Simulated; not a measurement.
# λ, α²F and ρ(T) of Tb (P6_3/mmc), part 2 of 3

The plan: relax Tb (P6_3/mmc), check its phonons, and, if the lattice is stable, compute its Eliashberg function and ρ(T).

DFT PBE, scalar-relativistic, plane waves, norm-conserving pseudopotentials, 4f of the trivalent lanthanide in the core.

So far. Step 2 (Relaxation): The largest force is now zero by symmetry and the largest stress component 0.011 GPa. Step 3 (Tight relaxation): The largest force is now zero by symmetry and the largest stress component 0.0020 GPa, small enough for phonons. The relaxed cell has a = 3.626, c = 5.651 Å (conventional setting).

## Step 4: Lattice stability: q 2×2×2, k 6×6×4

Before any scattering is computed, the phonons show whether the structure is a minimum.

File input.yaml:

```yaml
crystal:
  lattice:
    - [3.6264474661, 0.0, 0.0]
    - [-1.8132237331, 3.1405956311, 0.0]
    - [0.0, 0.0, 5.6505583481]
  atoms:
    - { symbol: Tb, position: [0.3333333333, 0.6666666667, 0.25] }
    - { symbol: Tb, position: [0.6666666667, 0.3333333333, 0.75] }
kpoints:
  mp_grid: { grid: [6, 6, 4] }
hamiltonian:
  xc: pbe
  pseudopotentials:
    kind: nc
    paw: { Tb: "pseudopotentials/pbe/nc/lanthanide_3plus/Tb.nc.paw" }
scf:
  occupations: { method: methfessel_paxton, width: 0.2 }
output:
  eigenvalues: true
phonons:
  method: dfpt
  qmesh: [2, 2, 2]
  temperatures: { t_max: 1000, t_step: 50 }
  qpath:
    path:
      - [[0.0, 0.0, 0.0], [0.5, 0.0, 0.0], [0.33333333, 0.33333333, 0.0], [0.0, 0.0, 0.0], [0.0, 0.0, 0.5], [0.5, 0.0, 0.5], [0.33333333, 0.33333333, 0.5], [0.0, 0.0, 0.5]]
      - [[0.5, 0.0, 0.5], [0.5, 0.0, 0.0]]
      - [[0.33333333, 0.33333333, 0.5], [0.33333333, 0.33333333, 0.0]]
    npoints: 10
```

The run is started by

```sh
$ dft run input.yaml --threads 4 --pin off --max-ram 10240MiB --backend cpu --events-out ev --progress --plain --runs-dir out
```

Numbers of over 12 decimals in the logs are rounded to 6 here.

The program printed:

```text
[...]
Crystal: 2 atoms, lattice volume = 64.355 Å³
Basis set: ecut = 680.284656 eV, 2623 PW (Γ), exchange–correlation on 64×64×100 points (8 copies of the dense FFT grid, shifted against one another)
Bands: 15, of which v1, the nominal top of the filled ones, is band 11 counted from 1 (10 counted from 0)
Symmetry: 24 space group operations
k-points: 21 of 144
[...]
SCF iter   1: F=—  HF=-2320.909192 eV  |F-HF|=—  |Δ(HF+E_count)|=         —  Δρ=1.12e-2  dr2=1.20e-1  ethr=3.10e-3  ⟨swp⟩=5.0  Hψ=1425  notcnv=0
[...]
SCF iter   8: F=-2320.882662 eV  HF=-2320.882662 eV  |F-HF|=1.82e-12  |Δ(HF+E_count)|=  5.09e-11  S|Δr|=    0.00e0  Δρ=8.27e-8  dr2=4.00e-12  ethr=1.00e-12  ⟨swp⟩=7.5  Hψ=1780  notcnv=0
SCF 1 converged in 8 iterations: F = -2320.882662 eV  dr2 = 4.00e-12
NSCF: frozen V_eff on 21 k-points
[...]
DFPT response loops at q = (0, 0, 0) (fractional): preconditioner auto → Kerker (q_TF=auto, 2.281 Å⁻¹) (partly filled bands, converged f_vac=0.000); β = 1.00, the filter's whole step (`scf.mixing.beta` (0.50) is not read by the response loops under this deck's `scf.mixing.preconditioner`; to damp them name `kerker` or `kerker_dos`, under which they read `scf.mixing.beta`, and type it under 1.00, their step now; both keys bind the ground state too); Broyden in place of MSR1
[...]
SCF converged after 8 iterations
Stability not checked: this state was not tested for a lower state beside it, because cold or Methfessel-Paxton smearing, or corrected tetrahedra, fill the levels in a way that the test cannot read (fill_not_monotonic; see scf.lower_state_search)
Free energy (F): -2320.882662 eV
[...]
Internal energy: -2320.868626 eV  (E = F + TS)
E sigma→0 (E₀):  -2320.879153 eV
Entropy (-TS):   -0.014037 eV (-7.018 meV/atom)
Fermi energy:    10.341849 eV
[...]
--- Band table (eV; the first three rows and the last of 21) ---
  k-point 0: bands = [... 7 lower, -11.9196, 5.3806, 8.1782, 11.7213, 12.0260, 12.0260, 12.4382, 12.7375]
  k-point 1: bands = [... 7 lower, -11.9873, 5.8343, 7.9503, 11.2442, 11.8479, 11.8479, 12.0231, 12.3834]
  k-point 2: bands = [... 7 lower, -12.0299, 6.9613, 6.9613, 11.2821, 11.2821, 11.9220, 11.9220, 11.9220]
  k-point 20: bands = [... 7 lower, -12.0518, 9.7229, 9.7229, 9.9184, 9.9184, 10.8908, 10.8908, 13.2028]
--- Phonons (Γ-DFPT): 2 representative perturbations + reference (Σ response iterations 5) ---
  ASR residual: 2.986e-5 → 0.000e0 eV/Å²; symmetrization residual: 1.461e-10 eV/Å²
  ASR residual per site (eV/Å²): 2.99e-5 2.99e-5
  Γ frequencies (cm⁻¹): 0.00 0.00 0.00 56.13 56.13 107.15
--- Phonons (arbitrary-q DFPT): 4 irreducible q on the 2×2×2 mesh ---
  q = [0.0000, 0.0000, 0.0000] (star 1, of the zone-centre solve; hermiticity 4.36e-11, symmetrization 2.18e-11): -0.00 -0.00 -0.00 56.13 56.13 107.15
  q = [0.0000, 0.0000, -0.5000] (star 1, 2 solved perturbations in 60 linear systems a pass and spin channel, the states on 39 of 144 k-point pairs; hermiticity 4.22e-9, symmetrization 2.11e-9, the responses' own estimated error 2.4e-4 eV/Å²): 45.20 45.20 45.20 45.20 81.27 81.27
  q = [0.0000, -0.5000, 0.0000] (star 3, 3 solved perturbations on 39 of 144 k-point pairs; hermiticity 1.53e-6, symmetrization 3.65e-6, the responses' own estimated error 2.5e-4 eV/Å²): 54.95 63.87 74.33 94.05 99.49 102.35
[...]
sum rule: each row above includes the acoustic sum rule's correction from the zone centre's row sums; it moved no ω² by more than (0.23 cm⁻¹)²
  mesh force constants: q→R imaginary residual 1.05e-17; ASR residual 2.986e-5 → 0.000e0 eV/Å²; symmetrization residual 3.109e-15 eV/Å²
  interpolated dispersion: 93 rows × 6 modes
  density of states and harmonic sums: on the 20×20×12 q-mesh, interpolated from the force constants of a 2×2×2 supercell (no non-analytic term)
  largest difference from the sums on the solved wave vectors: F 9.78e-2 eV, S 1.30e-4 and C_V 3.23e-5 eV/K
  zero-point energy: 0.026745 eV/cell   skipped modes (ω ≤ 0): 3   left out of the sums: 1.04e-4 of the cell's modes: C_V's classical limit lies that fraction below 3 k_B per atom; for a crystal, a wire or a layer, F and S can be off by more, and a phonons.interpolated_qmesh denser along its periods is the remedy for the sampling
```

The job ended after 18 s (4 threads of Arm Neoverse V1, shared host; peak memory 0.53 GiB).

The column dr2 measures how far the density is from self-consistency, as an energy; F and HF (Harris–Foulkes) agree once it is small.

This step gave:

```yaml
zero_point_energy: 0.02674 eV/cell
share_of_imaginary_modes_in_the_plain_interpolation_between_solved_wavevectors: 0
highest_frequency_solved_or_plainly_interpolated: 107.2 cm⁻¹
debye_temperature_second_moment: 138 K
```

Solved on the 2×2×2 mesh alone; all other wavevectors are interpolated. Phonon branches along the path, in cm⁻¹:

```
    point  branch 1  branch 2  branch 3  branch 4  branch 5  branch 6
        Γ         0         0         0        56        56       107
        M        55        64        74        94       100       102
        K        78        86        86        86        86        94
        Γ         0         0         0        56        56       107
        A        45        45        45        45        81        81
        L        60        60        68        68        93        93
        H        55        55        79        79        92        92
        A        45        45        45        45        81        81
jump to L        60        60        68        68        93        93
        M        55        64        74        94       100       102
jump to H        55        55        79        79        92        92
        K        78        86        86        86        86        94
```

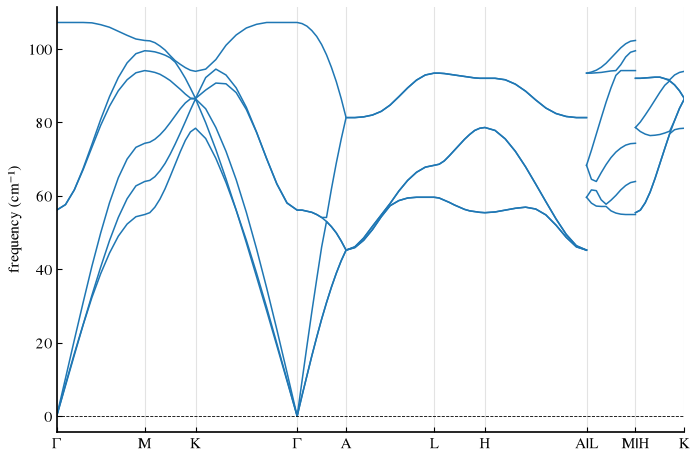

Phonon branches along the path.

Lowest modes at the softest wavevector of the mesh. Modes at q = (0.000, 0.000, 0.500):

```
mode  frequency (cm⁻¹)
   1              45.2
   2              45.2
   3              45.2
   4              45.2
   5              81.3
   6              81.3
```

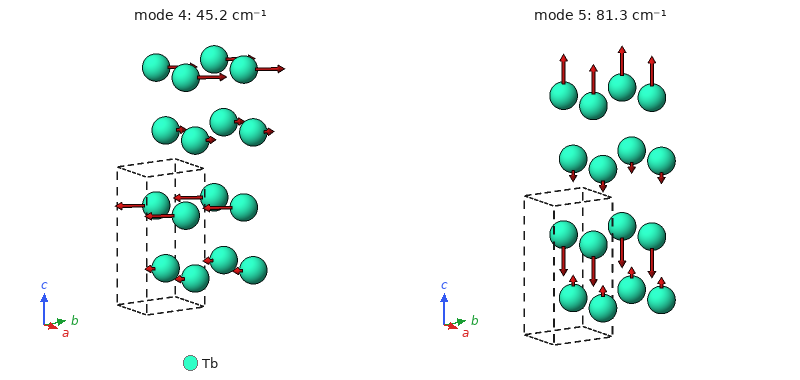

Displacement patterns of modes 4 and 5 at q = (0.000, 0.000, 0.500); arrows are exaggerated. 2×2×2 cells are drawn.

Among the solved wavevectors the lowest mode, translations apart, is 45.2 cm⁻¹, so these are real on this k mesh.

## Step 5: Coupling and resistivity: q 2×2×2, k 6×6×4, scattering 8×8×8

A first run on coarse meshes.

Edit input.yaml of step 4 so:

```diff
@@ -29 +29,6 @@
     npoints: 10
+  electrical_resistivity:
+    mesh: [8, 8, 8]
+    temperatures: [20.0, 50.0, 80.0, 100.0, 150.0, 200.0, 273.0, 300.0, 400.0, 500.0, 600.0, 800.0]
+  superconductivity: { mesh: [8, 8, 8], eliashberg_equations: false }
+  electron_occupations: "off"
```

The program printed:

```text
[...]
Crystal: 2 atoms, lattice volume = 64.355 Å³
Basis set: ecut = 680.284656 eV, 2623 PW (Γ), exchange–correlation on 64×64×100 points (8 copies of the dense FFT grid, shifted against one another)
Bands: 15, of which v1, the nominal top of the filled ones, is band 11 counted from 1 (10 counted from 0)
Symmetry: 24 space group operations
k-points: 21 of 144
[...]
SCF iter   1: F=—  HF=-2320.909192 eV  |F-HF|=—  |Δ(HF+E_count)|=         —  Δρ=1.12e-2  dr2=1.20e-1  ethr=3.10e-3  ⟨swp⟩=5.0  Hψ=1425  notcnv=0
[...]
SCF iter   8: F=-2320.882662 eV  HF=-2320.882662 eV  |F-HF|=1.82e-12  |Δ(HF+E_count)|=  5.09e-11  S|Δr|=    0.00e0  Δρ=8.27e-8  dr2=4.00e-12  ethr=1.00e-12  ⟨swp⟩=7.5  Hψ=1780  notcnv=0
SCF 1 converged in 8 iterations: F = -2320.882662 eV  dr2 = 4.00e-12
[...]
SCF iter   1: F=—  HF=-2320.909192 eV  |F-HF|=—  |Δ(HF+E_count)|=         —  Δρ=1.12e-2  dr2=1.20e-1  ethr=3.10e-3  ⟨swp⟩=5.0  Hψ=1425  notcnv=0
[...]
SCF iter   8: F=-2320.882662 eV  HF=-2320.882662 eV  |F-HF|=9.09e-13  |Δ(HF+E_count)|=  5.28e-11  S|Δr|=    0.00e0  Δρ=8.25e-8  dr2=4.02e-12  ethr=1.00e-12  ⟨swp⟩=3.0  Hψ=827  notcnv=0
SCF 2 converged in 8 iterations: F = -2320.882662 eV  dr2 = 4.02e-12
[...]
SCF converged after 8 iterations
[...]
Free energy (F): -2320.882662 eV
[...]
Internal energy: -2320.868626 eV  (E = F + TS)
E sigma→0 (E₀):  -2320.879153 eV
Entropy (-TS):   -0.014037 eV (-7.018 meV/atom)
Fermi energy:    10.341849 eV
[...]
--- Band table (eV; the first three rows and the last of 21) ---
  k-point 0: bands = [... 7 lower, -11.9196, 5.3806, 8.1782, 11.7213, 12.0260, 12.0260, 12.4382, 12.7375]
  k-point 1: bands = [... 7 lower, -11.9873, 5.8343, 7.9503, 11.2442, 11.8479, 11.8479, 12.0231, 12.3834]
  k-point 2: bands = [... 7 lower, -12.0299, 6.9613, 6.9613, 11.2821, 11.2821, 11.9220, 11.9220, 11.9220]
  k-point 20: bands = [... 7 lower, -12.0518, 9.7229, 9.7229, 9.9184, 9.9184, 10.8908, 10.8908, 13.2028]
[...]
ASR residual: 3.443e-5 → 0.000e0 eV/Å²; symmetrization residual: 1.461e-10 eV/Å²
  ASR residual per site (eV/Å²): 3.44e-5 3.44e-5
  Γ frequencies (cm⁻¹): 0.00 0.00 0.00 56.13 56.13 107.15
--- Phonons (arbitrary-q DFPT): 4 irreducible q on the 2×2×2 mesh ---
[...]
interpolated dispersion: 93 rows × 6 modes
[...]
--- Electrical resistivity: potentials and phonons of a 2×2×2 supercell ---
  scattering by harmonic phonons alone, with no dipole-dipole term; scattering by other electrons, impurities, surfaces and spin disorder is left out, and so is spin–orbit coupling
  the resistivity is that of a variational response, whose dependence on the energy is improved iteratively
  at the Fermi level of each mesh (of a tensor a third of its trace):
           mesh   spin    states/(eV spin)  plasma energy (eV)         λ      λ_tr    ħω_log (meV)
          8×8×8                     1.8994              4.3240    0.8442    0.8835           7.906
          4×4×4                     2.0408              4.3262    0.8766    0.9868           8.410
  resistivity on the deck's mesh, µΩ·cm:
     T (K)       trace/3  mesh converged            xx            yy            zz    lowest order   relaxation time
     20.00     6.0288e-1              no     7.0253e-1     7.0253e-1     4.0357e-1       8.8898e-1         6.2163e-1
     50.00      6.9121e0              no      8.0362e0      8.0362e0      4.6641e0        7.3888e0          6.8232e0
     80.00      1.3886e1              no      1.6150e1      1.6150e1      9.3595e0        1.4300e1          1.3647e1
    100.00      1.8284e1              no      2.1276e1      2.1276e1      1.2299e1        1.8737e1          1.7955e1
    150.00      2.8876e1              no      3.3674e1      3.3674e1      1.9280e1        2.9538e1          2.8338e1
    200.00      3.9273e1              no      4.5917e1      4.5917e1      2.5986e1        4.0207e1          3.8523e1
    273.00      5.4445e1              no      6.3891e1      6.3891e1      3.5554e1        5.5856e1          5.3373e1
    300.00      6.0090e1              no      7.0605e1      7.0605e1      3.9059e1        6.1701e1          5.8891e1
    400.00      8.1216e1              no      9.5827e1      9.5827e1      5.1994e1        8.3696e1          7.9529e1
    500.00      1.0269e2              no      1.2156e2      1.2156e2      6.4952e1        1.0624e2          1.0048e2
    600.00      1.2444e2              no      1.4765e2      1.4765e2      7.8017e1        1.2928e2          1.2166e2
    800.00      1.6820e2              no      1.9998e2      1.9998e2      1.0464e2        1.7637e2          1.6417e2
  mean free path at 20 K (of a tensor a third of its trace): 227 nm by what each carries, 172 by the Fermi surface alone
  Hall coefficient in a weak field at 20 K (a third of the trace): -1.533e-10 m³/C (how far it moves between the two finest meshes is not known); by each state's relaxation time: -1.611e-10 m³/C; by a constant relaxation time: -1.091e-10 m³/C
[...]
the resistivity times a path that all electrons share, by the Fermi surface of the deck's mesh alone (a third of the trace): 1.046e-15 Ω·m²
  not converged in the mesh (λ; λ_tr; the resistivity at 20 K by 70.08 %; the resistivity at 50 K by 99.37 %; the resistivity at 80 K by 103.18 %; the resistivity at 100 K by 103.90 %; the resistivity at 150 K by 104.11 %; the resistivity at 200 K by 103.13 %; the resistivity at 273 K by 100.50 %; the resistivity at 300 K by 99.32 %; the resistivity at 400 K by 94.70 %; the resistivity at 500 K by 90.09 %; the resist [...]
  vibrations of 8 cells: unjudged by the run; compare a larger repeat
  the changes of the potential over all sites missed a rigid shift's by 0.00 % (the site terms' by 0.00 %)
  between the force constants' wavevectors the phonons are obtained by Fourier interpolation alone: phonons.electron_occupations is off
--- Superconductivity: potentials and phonons of a 2×2×2 supercell ---
  pairing by harmonic phonons, in the closed forms alone; spin fluctuations are left out, and so is spin–orbit coupling
           mesh         λ    ħω_log (meV)  μ* declared at (meV)
          8×8×8    0.8442           7.906                8.592
          4×4×4    0.8766           8.410                8.972
  λ by the species' shares of the modes' patterns: Tb 0.8442
  transition temperature on the deck's mesh (K), isotropic and anisotropic, restricted to the Fermi surface (FSR) and over the full bandwidth (FBW), and the last with the density of states resolved in a narrower window:
        μ*   McMillan   Allen–Dynes      iso. FSR      iso. FBW    aniso. FSR    aniso. FBW  narrow window
      0.08      5.373         5.641             -             -             -             -              -
      0.10      4.780         4.997             -             -             -             -              -
      0.12      4.207         4.382             -             -             -             -              -
      0.13      3.929         4.086             -             -             -             -              -
      0.14      3.657         3.798             -             -             -             -              -
      0.16      3.134         3.246             -             -             -             -              -
      0.20      2.185         2.253             -             -             -             -              -
  not judged without the Eliashberg equations: between neighbouring meshes, the two finest first, λ moves by 3.84 %
  vibrations of 8 cells: unjudged by the run; compare a larger repeat
[...]
```

Elapsed: 54 s, on 4 threads; peak memory 0.98 GiB; 3.3 min of CPU time.

This step gave:

| Property | Result |
| --- | --- |
| resistivity at 300 K | 60.09 μΩ cm, mean of the axes |
| coupling constant λ | 0.8442 |
| density of states at the Fermi level | 1.899 states/eV a spin and cell |
| log mean phonon energy ħω_log | 7.906 meV |
| transport coupling constant λ_tr | 0.8848, 0.8848, 0.8808 (xx, yy, zz) |
| Drude plasma energy | 3.903, 3.903, 5.062 eV (xx, yy, zz) |
| resistivity times mean free path | 12.36, 12.36, 6.65 × 10⁻¹⁶ Ω m² (xx, yy, zz) |
| second-moment phonon energy ħω₂ | 8.592 meV |
| coupling λ by branch | 0.205, 0.173, 0.146, 0.129, 0.102, 0.0886 (branches by rank of frequency) |

The Eliashberg function α²F has structure finer than the step of the table below, so its rows give means over 1 meV, whole bins alone (the curve runs from 0.052 to 13.2 meV). Peaks (meV: height): α²F 7.0: 0.947, 8.4: 0.558, 11.3: 0.681; α²F tr 6.9: 1.03, 9.2: 0.606, 11.3: 0.823.

The Eliashberg function α²F by phonon energy; means over each step:

| phonon energy (meV) | α²F | α²F tr |
| --- | --- | --- |
| 1 | 2.0e-4 | 8.7e-5 |
| 2 | 0.00297 | 0.00148 |
| 3 | 0.0194 | 0.0104 |
| 4 | 0.0494 | 0.0322 |
| 5 | 0.104 | 0.0836 |
| 6 | 0.241 | 0.233 |
| 7 | 0.693 | 0.743 |
| 8 | 0.494 | 0.529 |
| 9 | 0.514 | 0.572 |
| 10 | 0.341 | 0.352 |
| 11 | 0.508 | 0.581 |
| 12 | 0.391 | 0.446 |

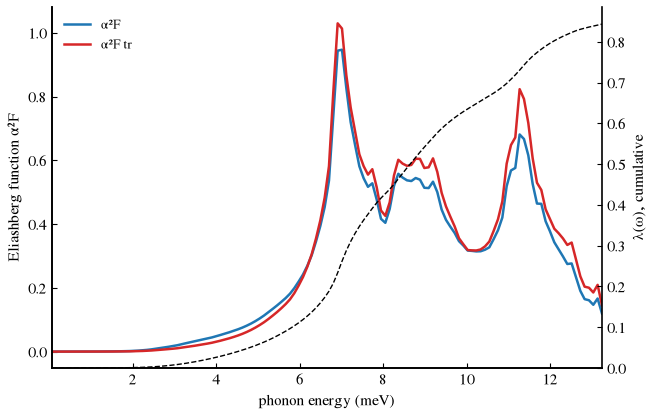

Eliashberg function α²F, plotted against phonon energy. The dashed line is the running λ.

Resistivity, by row:

```csv
T (K),ρ_xx (μΩ cm),ρ_yy,ρ_zz,"ρ by Ziman's lowest order, mean","ρ by relaxation times, mean",within 2 % of the coarser mesh
20,0.7025,0.7025,0.4036,0.889,0.6216,no
50,8.036,8.036,4.664,7.389,6.823,no
80,16.15,16.15,9.359,14.3,13.65,no
100,21.28,21.28,12.3,18.74,17.96,no
150,33.67,33.67,19.28,29.54,28.34,no
200,45.92,45.92,25.99,40.21,38.52,no
273,63.89,63.89,35.55,55.86,53.37,no
300,70.6,70.6,39.06,61.7,58.89,no
400,95.83,95.83,51.99,83.7,79.53,no
500,121.6,121.6,64.95,106.2,100.5,no
600,147.6,147.6,78.02,129.3,121.7,no
800,200,200,104.6,176.4,164.2,no
```

By its own test the run is not converged in the mesh. λ = 0.844 and 60.1 μΩ cm at 300 K. The run's own test puts 99 % between its two finest meshes on the component of the resistivity at 300 K that moves most, so it is not converged.

(Continued in part 3 of 3.)

[Logs are printed without paths, hosts, clocks, repeated set-up lines and the standing remarks that a program may print on its own settings, such as how far it seeks lower states.]

[Hosts, paths, dates, database ids (printed as entryN), source tags and the programs' standing remarks are cut or masked in the printed files.]
